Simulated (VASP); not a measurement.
# MgS (Niningerite): convergence with the k-mesh and precision settings, part 3 of 3

How sensitive are energy, pressure and forces of MgS (Niningerite) to the k-mesh and precision settings? The atoms are off their equilibrium sites, so that forces can be compared too. The series runs use PBE. The atoms of the start are displaced at random from the sites of a Fm-3m cell.

VASP 6.6.1; PBE; plane waves and PAW (Mg, S).

So far. Step 14 (Precision settings: PREC = Single): Against the first of the series the energy moves by -0.09 meV an atom and the pressure by +0.01 GPa, after 12 cycles in 9 s. Step 15 (Precision settings: PREC = Accurate): Against the first of the series the energy moves by -0.21 meV an atom and the pressure by +0.01 GPa, after 12 cycles in 9.4 s.

## Step 16: Precision settings: LREAL = Auto

The input, INCAR:

```
SYSTEM = MgS
PREC = Accurate
ENCUT = 400
EDIFF = 1E-06
NELM = 100
ISMEAR = -1
SIGMA = 0.05
LREAL = Auto
ALGO = Normal
GGA = PE
NBANDS = 10
LORBIT = 11
LWAVE = .FALSE.
LCHARG = .FALSE.
KPAR = 2
ISIF = 2
```

The input, POSCAR:

```
MgS
1.0
    0.0000000000      2.6016500000      2.6016500000
    2.6016500000      0.0000000000      2.6016500000
    2.6016500000      2.6016500000      0.0000000000
Mg S
1 1
Direct
   -0.0007690000      0.0036530000      0.0096220000
    0.5147500000      0.4917960000      0.4883340000
```

The input, KPOINTS:

```
Automatic mesh
0
Gamma
7 7 7
0 0 0
```

PAW data sets: Mg and S (PBE family, release 64).

Run with:

```bash
> mpirun -np 2 vasp_std
```

What it wrote:

```text
[banner, memory and clock lines left out]
running    2 mpi-ranks, on    1 nodes
[...]
|                                                                             |
|               ----> ADVICE to this user running VASP <----                  |
|                                                                             |
|     You have a (more or less) 'small supercell' and for smaller cells       |
|     it is recommended to use the reciprocal-space projection scheme!        |
|     The real-space optimization is not efficient for small cells and it     |
|     is also less accurate ...                                               |
|     Therefore, set LREAL=.FALSE. in the INCAR file.                         |
|                                                                             |

 LDA part: xc-table for (Slater+PW92), standard interpolation
 POSCAR, INCAR and KPOINTS ok, starting setup
[...]
entering main loop
       N       E                     dE             d eps       ncg     rms          rms(c)
DAV:   1     0.173963380331E+02    0.17396E+02   -0.31184E+03  3696   0.516E+02
DAV:   2    -0.785441049069E+01   -0.25251E+02   -0.23938E+02  4450   0.944E+01
DAV:   3    -0.889318606657E+01   -0.10388E+01   -0.10375E+01  4258   0.207E+01
DAV:   4    -0.889892932248E+01   -0.57433E-02   -0.57428E-02  4116   0.180E+00
[...]
DAV:  10    -0.849044309476E+01   -0.23794E-04   -0.21857E-04  4090   0.739E-02    0.449E-02
DAV:  11    -0.849043834228E+01    0.47525E-05   -0.24502E-05  3880   0.225E-02    0.153E-02
DAV:  12    -0.849043833071E+01    0.11563E-07   -0.73968E-07  2214   0.581E-03
   1 F= -.84904383E+01 E0= -.84904383E+01  d E =-.522512E-10
```

Wall time 16 s (2 MPI ranks of Intel Xeon Platinum 8259CL at 2.50GHz (Skylake/Cascade Lake), shared host); peak memory 0.29 GiB.

From OUTCAR (step 16):

```text
  Total        0.3841126      0.1866105      0.1836578     -0.0041353      0.0005150      0.0026512
  in kB       17.4740074      8.4892623      8.3549397     -0.1881226      0.0234293      0.1206065
  external PRESSURE =      11.4394031 kB  Pullay stress =       0.0000000 kB

 POSITION                                       TOTAL-FORCE (eV/Angst)
 -----------------------------------------------------------------------------------
      0.03454      2.62468      2.60915        -0.251348     -0.041516      0.025860
      2.54996      2.60967      2.61868         0.251348      0.041516     -0.025860
 -----------------------------------------------------------------------------------
    total drift:                                0.000117     -0.001002     -0.000284

  FREE ENERGIE OF THE ION-ELECTRON SYSTEM (eV)
  ---------------------------------------------------
  free  energy   TOTEN  =        -8.4904383307 eV

  energy  without entropy=       -8.4904383307  energy(sigma->0) =       -8.49043833

[... 2 parts as in an earlier step ...]

[... 1 further part left out ...]
[key lines of the parts left out:]
E-fermi :   4.7321
```

Against PREC = Accurate, on which this run builds, the energy moves by -0.26 meV an atom while the pressure stays within 0.01 GPa, after 12 cycles in 16 s.

## Step 17: Precision settings: ADDGRID on

Edit INCAR of step 16 so:

```diff
@@ -7,3 +7,3 @@
 SIGMA = 0.05
-LREAL = Auto
+LREAL = .FALSE.
 ALGO = Normal
@@ -16 +16,2 @@
 ISIF = 2
+ADDGRID = .TRUE.
```

POSCAR is that of step 16.

KPOINTS is that of step 16.

Run with:

```bash
> mpirun -np 2 vasp_std
```

What it wrote:

```text
[... set-up lines as in an earlier step ...]
 entering main loop
       N       E                     dE             d eps       ncg     rms          rms(c)
DAV:   1     0.173968883620E+02    0.17397E+02   -0.31184E+03  3696   0.516E+02
DAV:   2    -0.785391562307E+01   -0.25251E+02   -0.23938E+02  4450   0.944E+01
DAV:   3    -0.889269204346E+01   -0.10388E+01   -0.10375E+01  4258   0.207E+01
DAV:   4    -0.889843528486E+01   -0.57432E-02   -0.57428E-02  4116   0.180E+00
[...]
DAV:  10    -0.848992981897E+01   -0.23789E-04   -0.21857E-04  4090   0.739E-02    0.449E-02
DAV:  11    -0.848992506940E+01    0.47496E-05   -0.24496E-05  3880   0.225E-02    0.153E-02
DAV:  12    -0.848992505787E+01    0.11532E-07   -0.73956E-07  2214   0.581E-03
   1 F= -.84899251E+01 E0= -.84899251E+01  d E =-.521306E-10
```

Wall time 12 s (2 MPI ranks); peak memory 0.41 GiB; 23 s of CPU time.

Parts of OUTCAR (step 17):

```text
  Total        0.3846443      0.1867683      0.1831107     -0.0042652      0.0004454      0.0027054
  in kB       17.4981954      8.4964445      8.3300511     -0.1940335      0.0202598      0.1230754
  external PRESSURE =      11.4415637 kB  Pullay stress =       0.0000000 kB

 POSITION                                       TOTAL-FORCE (eV/Angst)
 -----------------------------------------------------------------------------------
      0.03454      2.62468      2.60915        -0.251282     -0.040967      0.025976
      2.54996      2.60967      2.61868         0.251282      0.040967     -0.025976
 -----------------------------------------------------------------------------------
    total drift:                               -0.000201     -0.000047      0.000020

  FREE ENERGIE OF THE ION-ELECTRON SYSTEM (eV)
  ---------------------------------------------------
  free  energy   TOTEN  =        -8.4899250579 eV

  energy  without entropy=       -8.4899250578  energy(sigma->0) =       -8.48992506

[... 2 parts as in an earlier step ...]

[... 1 further part left out ...]
[key lines of the parts left out:]
E-fermi :   4.7322
```

Against PREC = Accurate, on which this run builds, the energy stays within 0.01 meV an atom and the pressure within 0.01 GPa, after 12 cycles in 12 s.

## Step 18: Precision settings: LASPH on

Edit INCAR of step 17 so:

```diff
@@ -16,2 +16,2 @@
 ISIF = 2
-ADDGRID = .TRUE.
+LASPH = .TRUE.
```

POSCAR is that of step 17.

KPOINTS is that of step 17.

Run with:

```bash
> mpirun -np 2 vasp_std
```

What it wrote:

```text
[... set-up lines as in an earlier step ...]
 entering main loop
       N       E                     dE             d eps       ncg     rms          rms(c)
[... 5 cycles as in an earlier step ...]
DAV:   6    -0.853054690997E+01    0.36793E+00   -0.83467E-01  3742   0.386E+00    0.345E+00
DAV:   7    -0.849005285955E+01    0.40494E-01   -0.22612E-01  3934   0.220E+00    0.229E+00
DAV:   8    -0.849018365366E+01   -0.13079E-03   -0.14647E-02  3780   0.797E-01    0.979E-01
DAV:   9    -0.848991214483E+01    0.27151E-03   -0.80246E-04  3816   0.179E-01    0.316E-01
DAV:  10    -0.848993601832E+01   -0.23873E-04   -0.21908E-04  4090   0.740E-02    0.454E-02
DAV:  11    -0.848993120165E+01    0.48167E-05   -0.24604E-05  3880   0.225E-02    0.153E-02
DAV:  12    -0.848993119128E+01    0.10371E-07   -0.74126E-07  2214   0.582E-03
   1 F= -.84899312E+01 E0= -.84899312E+01  d E =-.521305E-10
```

Wall time 10 s (2 MPI ranks); peak memory 0.31 GiB; 19 s of CPU time.

From OUTCAR (step 18):

```text
  Total        0.3848157      0.1868373      0.1831283     -0.0042631      0.0004017      0.0026900
  in kB       17.5059953      8.4995837      8.3308522     -0.1939372      0.0182726      0.1223745
  external PRESSURE =      11.4454771 kB  Pullay stress =       0.0000000 kB

 POSITION                                       TOTAL-FORCE (eV/Angst)
 -----------------------------------------------------------------------------------
      0.03454      2.62468      2.60915        -0.251235     -0.040951      0.025974
      2.54996      2.60967      2.61868         0.251235      0.040951     -0.025974
 -----------------------------------------------------------------------------------
    total drift:                               -0.000208     -0.000059      0.000012

  FREE ENERGIE OF THE ION-ELECTRON SYSTEM (eV)
  ---------------------------------------------------
  free  energy   TOTEN  =        -8.4899311913 eV

  energy  without entropy=       -8.4899311912  energy(sigma->0) =       -8.48993119

[... 2 parts as in an earlier step ...]

[... 1 further part left out ...]
[key lines of the parts left out:]
E-fermi :   4.7322
```

Against PREC = Accurate, on which this run builds, the energy stays within 0.01 meV an atom and the pressure within 0.01 GPa, after 12 cycles in 10 s.

## Step 19: The precision settings series as a table

This step: convergence of PBE results with the precision; plane waves and PAW (VASP 6.6.1).

This step runs nothing: it gathers the runs above.

Differences are taken from the run with PREC = Normal. Results of the series, by row:

| setting | status | energy less the reference (meV/atom) | pressure (GPa) | largest force difference (meV/Å) | gap (eV) | SCF cycles | wall time (s) |
| --- | --- | --- | --- | --- | --- | --- | --- |
| PREC = Low | converged | 0.1956 | 1.132 | 1.044 | 2.989 | 12 | 7.8 |
| PREC = Medium | converged | 0.03379 | 1.142 | 0.262 | 2.99 | 12 | 7.8 |
| PREC = Normal | converged | 0 | 1.143 | 0 | 2.99 | 12 | 7.8 |
| PREC = Single | converged | 0.1017 | 1.141 | 0.777 | 2.99 | 12 | 9 |
| PREC = Accurate | converged | -0.01911 | 1.144 | 0.147 | 2.99 | 12 | 9.4 |
| LREAL = Auto | converged | -0.2754 | 1.144 | 0.487 | 2.99 | 12 | 16 |
| ADDGRID = .TRUE. | converged | -0.01872 | 1.144 | 0.146 | 2.99 | 12 | 12 |
| LASPH = .TRUE. | converged | -0.02179 | 1.145 | 0.193 | 2.99 | 12 | 10.2 |

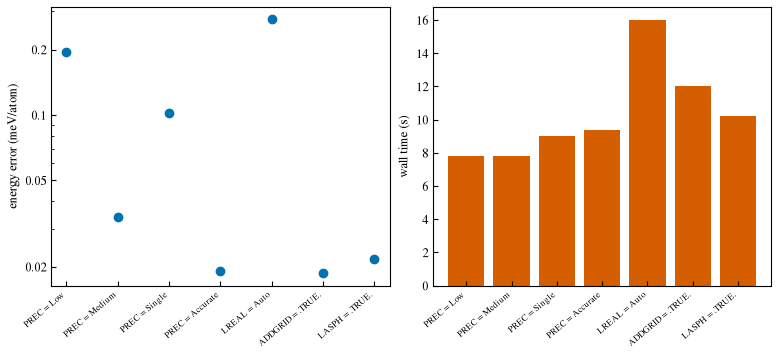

The energy error in size, against the reference run (errors under 0.01 are drawn at 0.01), and the wall time by setting.

## Step 20: Summary of results

```
k-mesh from which the energy stays within 10 meV/atom of the reference : 5 5 5
k-mesh from which the energy stays within 1 meV/atom of the reference  : 9 9 9
k-mesh from which the pressure stays within 0.2 GPa of the reference   : 5 5 5
spread of the pressure over the k-mesh                                 : 6.90 GPa
spread of the energy over the k-mesh                                   : 697 meV/atom
spread of the pressure over the precision settings                     : 0.0126 GPa
spread of the energy over the precision settings                       : 0.471 meV/atom
```

**Reading.** From 9 9 9 on, the energy stays within 1 meV an atom of the reference, at 28 % of its time. The pressure holds within 0.2 GPa from 5 5 5 on. The gap in the table jumps with the points that each mesh happens to hold, and is no measure of convergence. Among the precision settings, LREAL = Auto moves the energy most against PREC = Accurate (-0.3 meV an atom), and PREC = Low the pressure (-0.01 GPa). No setting beats the 9.4 s of PREC = Accurate by a fifth or more; the slowest converged run is LREAL = Auto, at 16 s. On a shared host such times are rough. LREAL = Auto is slower here: projection in real space pays only in large cells. Differences are taken from the run with 14 14 14, which is itself not the exact limit. The runs at 2 2 2; 3 3 3 are over 30 meV an atom or 2 GPa off and describe the material poorly.

[Lines on the potential files, build, host, timing and source positions are cut from VASP's logs without a mark.]

[Logs are printed without paths, hosts, clocks, repeated set-up lines and the standing remarks that a program may print on its own settings, such as how far it seeks lower states.]

[Hosts, paths, dates, database ids (printed as entryN), source tags and the programs' standing remarks are cut or masked in the printed files.]

[A measured line is paired with the nearest computed mode of its activity, which favours agreement.]

[In band tables of VASP the shares of atoms and orbitals are scaled to a sum of 1 inside the atoms' spheres.]
